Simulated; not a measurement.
The system is GdGe2Pd2, space group I4/mmm.

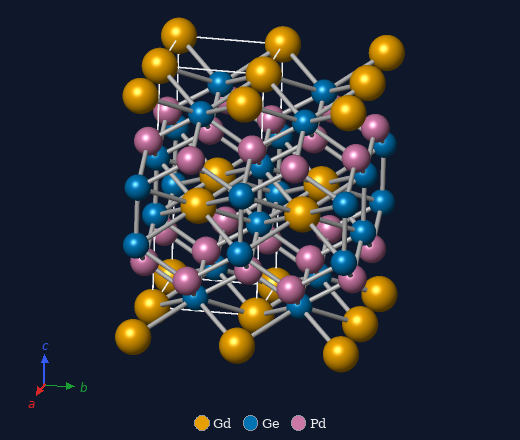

The structure (gadolinium orange, germanium blue, palladium pink). 2×2×1 conventional cells are drawn. Some periodic images of atoms are drawn too.

Symmetry: I4/mmm, No. 139, tetragonal system. Conventional cell: a = 4.254 Å, b = 4.254 Å, c = 10.160 Å, α = 90.00°, β = 90.00°, γ = 90.00°. Nearest to Gd lie 8 Ge at 3.25 Å and 8 Pd at 3.31 Å. Nearest to Ge lie 1 Ge at 2.44 Å and 4 Pd at 2.50 Å and 4 Gd at 3.25 Å. Nearest to Pd lie 4 Ge at 2.50 Å and 4 Pd at 3.01 Å and 4 Gd at 3.31 Å. Farther neighbours are not listed.

```
Gd Ge Pd
1.0
    -2.12712    2.12712    5.07986
     2.12712   -2.12712    5.07986
     2.12712    2.12712   -5.07986
Gd Ge Pd
1 2 2
Cartesian
  0.0000 0.0000 0.0000
  0.0000 0.0000 6.2981
  0.0000 0.0000 3.8616
  2.1271 0.0000 2.5399
  0.0000 2.1271 2.5399
```

Computed with an electronic-structure code: LDA with U = 6 eV on Gd f; plane-wave spin-polarised DFT, collinear, default PAW files, self-consistent single point. Run with cutoff 420 eV, 12×12×12 k-mesh, Fermi-Dirac occupations, smearing width 0.1 eV, initial order ferro +, supercell matrix ([1, 0, 0], [0, 1, 0], [0, 0, 1]), start orbitals atoms, PAW set soft 2, starting moments 7 0 0 0 0 μB. The run is spin-polarised. Functional: LDA with U = 6 eV on Gd f. The cell is a computed entry of a database, at its computed volume; whether it is the phase that this substance takes at low temperature was not checked, so the results belong to this structure alone. The 4f shell is half filled, so it carries no orbital moment to first order.

Q: What does the calculation give for the site moment?

By Hund's rule a half-filled 4f shell holds seven parallel spins, so Gd carries about 7 μB. The site moments add up to 7.10 μB, near the cell's 7.21 μB; the rest lies between the atoms. Symmetry leaves 3 kinds of site among the 5 atoms, and equivalent atoms carry values of equal size. Of the site moment by atom, the largest in size is 7.11 μB, on Gd1.

Site moment by atom:

```
atom  site moment (μB)
 Gd1              7.11
 Ge2             -0.01
 Ge3             -0.01
 Pd4              0.00
 Pd5              0.00
```

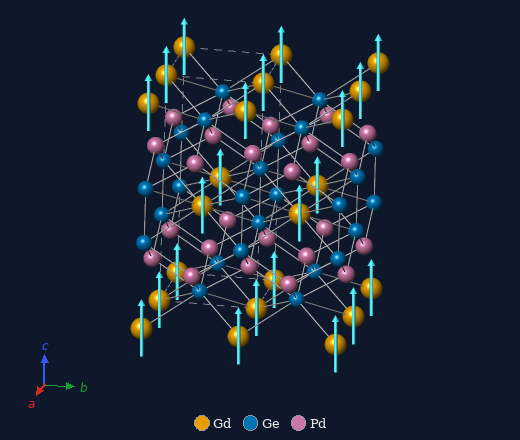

Site moment as arrows, the longest 7.11 μB. Up and down stand for the sign. Arrows give size and sign along the axis of quantisation, drawn up and down the page. 2×2×1 conventional cells are drawn.

Measured cost: 26 s on 4 threads of AMD EPYC 9R14 (Zen 4), shared host (SCF, LDA+U, spin-polarised, GdGe2Pd2, 5 atoms, k-mesh 12×12×12, cutoff 420 eV).

[Logs and program files are shortened in this print: banners, set-up blocks, solver, clock and traceback lines can be left out without a mark of their own.]

[Logs are printed without paths, hosts, clocks, repeated set-up lines and the standing remarks that a program may print on its own settings, such as how far it seeks lower states.]

[Hosts, paths, dates, database ids (printed as entryN), source tags and the programs' standing remarks are cut or masked in the printed files.]

[Where a cell is said to come from a database of computed structures, the database is the Materials Project.]
